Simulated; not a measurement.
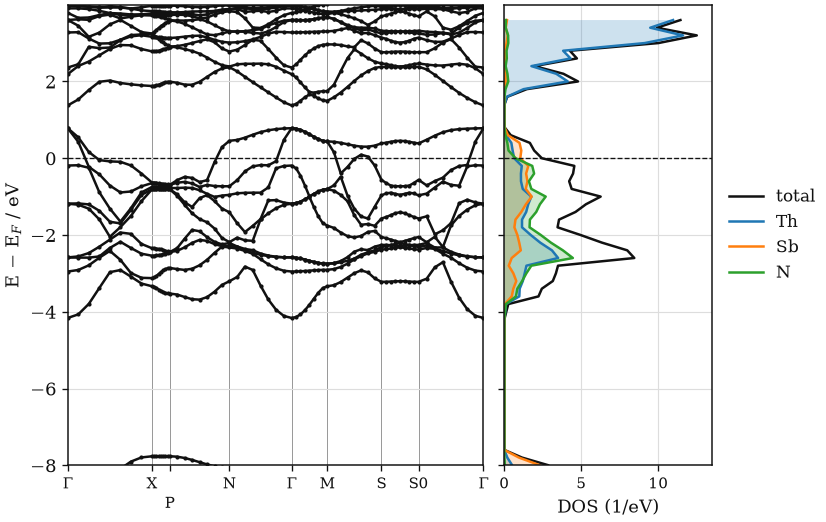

Band structure and density of states. Energies are counted from the Fermi level. The path runs straight from each named point to the next. The partial curves are projected on atomic shells.

Calculation on Th2SbN2, space group I4/mmm, 5 atoms in the cell.

DFT, PBE, all-electron LAPW, scalar-relativistic, no spin polarisation, 7×7×9 k mesh, Fermi-Dirac smearing of 0.03 eV.

**Metal, semiconductor or insulator?**

A metal: 2 bands cross the Fermi level along this path.

**On which lines of the path do bands cross the Fermi level?**

Bands cross the Fermi level on Γ–X, P–N, N–Γ, M–S and S0–Γ, and not on X–P, Γ–M and S–S0.

The electron count is odd and the run has no spin polarisation, so a magnetic state may lie lower. The atoms aren't at rest in this cell (largest force 2.8 eV/Å), so the relaxed material can differ. Spin-orbit coupling is left out, which matters for Th.

Cost: the run behind this (5 atoms in its input) took 8.9 min on 2 threads (processor not recorded). The program was a development build.
